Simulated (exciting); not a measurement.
**Energy of K along an even scaling of the cell**

System: K (Im-3m, 1 atom in the cell).
Method: Kohn-Sham DFT of a periodic cell, PBEsol, all-electron LAPW+lo, shipped species files, no spin polarisation (exciting sodium).

The 7 runs differ only in the geometry, by an even scaling of the cell at fixed fractional positions. The structure derives from a Materials Project entry.

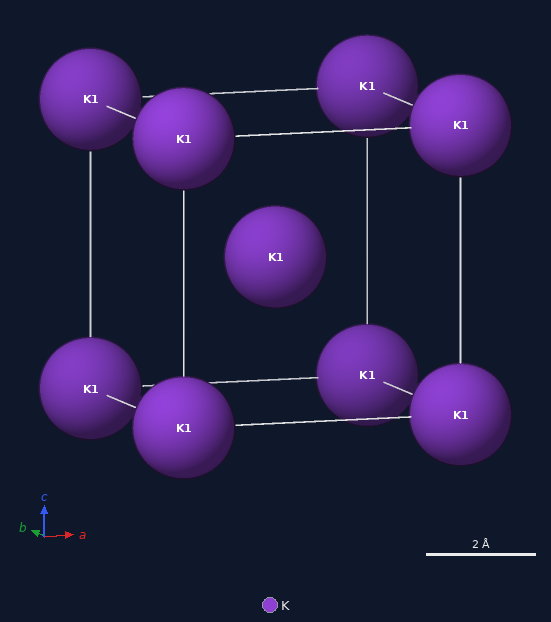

Figure 1. The structure of run 4 (spheres-only view of the cell 2 times as large as that of the calculation, set on its symmetry axes, seen slightly off an axis; atoms are numbered from 1 in the order of the input).

### Input of run 4
```
<input>
  <title>K</title>
  <structure speciespath="./" tshift="false">
    <crystal scale="1">
      <basevect>-5.097646801715 5.097646801715 5.097646801715</basevect>
      <basevect>5.097646801715 -5.097646801715 5.097646801715</basevect>
      <basevect>5.097646801715 5.097646801715 -5.097646801715</basevect>
    </crystal>
    <species speciesfile="K.xml" rmt="2.2">
      <atom coord="0.000000000000 0.000000000000 0.000000000000"/>
    </species>
  </structure>
  <groundstate do="fromscratch" ngridk="7 7 7" rgkmax="8.5" gmaxvr="14" lmaxapw="10" lmaxmat="10" lmaxvr="8" xctype="GGA_PBE_SOL" stype="Fermi Dirac" swidth="0.00183747" nempty="8" ValenceRelativity="iora*" epsengy="1e-05" epspot="1e-05" maxscl="60" tforce="true" outputlevel="normal"/>
</input>
```

Command:
```bash
OMP_NUM_THREADS=1 exciting_smp
```

Lattice vectors (Å) and fractional positions of run 4:
```
  -2.697559    2.697559    2.697559
   2.697559   -2.697559    2.697559
   2.697559    2.697559   -2.697559
K   0.000000  0.000000  0.000000
```

Run 2 has the same physical settings and fractional positions; its lattice vectors (Å) are:
```
  -2.661101    2.661101    2.661101
   2.661101   -2.661101    2.661101
   2.661101    2.661101   -2.661101
```

### Results, with one run withheld

```tsv
run	volume per atom (Å³)	free energy per atom, from the lowest run given (meV)
1	73.807	0.00
2	75.378	?
3	76.948	3.94
4	78.519	6.88
5	80.089	10.74
6	81.659	13.88
7	83.230	18.34
```

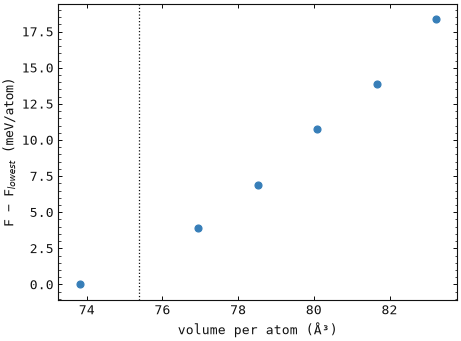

Figure 2. Free energy per atom of the runs given; the dotted line marks run 2.

Fit the runs given and predict run 2.

A cubic polynomial in V^(−2/3) (the Birch–Murnaghan form), fitted to the 6 runs given, misses them by at most 0.33 meV per atom. With x = V^(−2/3) − 0.05434 Å⁻², it reads F = 7.8549 − 4654.7 x + 5.2063e+05 x² + 3.2445e+07 x³ (meV per atom). At run 2 it gives 1.60 meV per atom, and the run itself gives 1.63. The fit has no minimum inside this range.

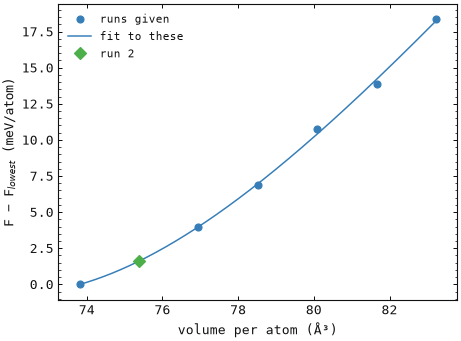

Figure 3. The fit and the withheld run.

### Some lines of the output (run 2)
```
[...]
 DOS at Fermi energy (states/Ha/cell)       :        23.01160173
 Absolute change in total energy   (target) :  0.199880E-03  ( 0.100000E-04)
 Total energy                               :      -601.32779416
 Fermi energy                               :         0.02999174
 DOS at Fermi energy (states/Ha/cell)       :        23.01159774
 Absolute change in total energy   (target) :  0.108227E-04  ( 0.100000E-04)
 Total energy                               :      -601.32779518
 DOS at Fermi energy (states/Ha/cell)       :        23.01158786
 Absolute change in total energy   (target) :  0.102205E-05  ( 0.100000E-04)
 Total energy                               :      -601.32779523
 DOS at Fermi energy (states/Ha/cell)       :        23.01158866
 Absolute change in total energy   (target) :  0.494970E-07  ( 0.100000E-04)
 Total energy                               :      -601.32779521
 DOS at Fermi energy (states/Ha/cell)       :        23.01158810
```

Wall time of the runs: PBEsol single point, 55 s; PBEsol equation of state (6 runs), 50 to 88 s each. They ran on one thread of Arm Neoverse V2. The times give a sense of scale, and aren't a controlled comparison. The hosts were shared, so the times are rough.
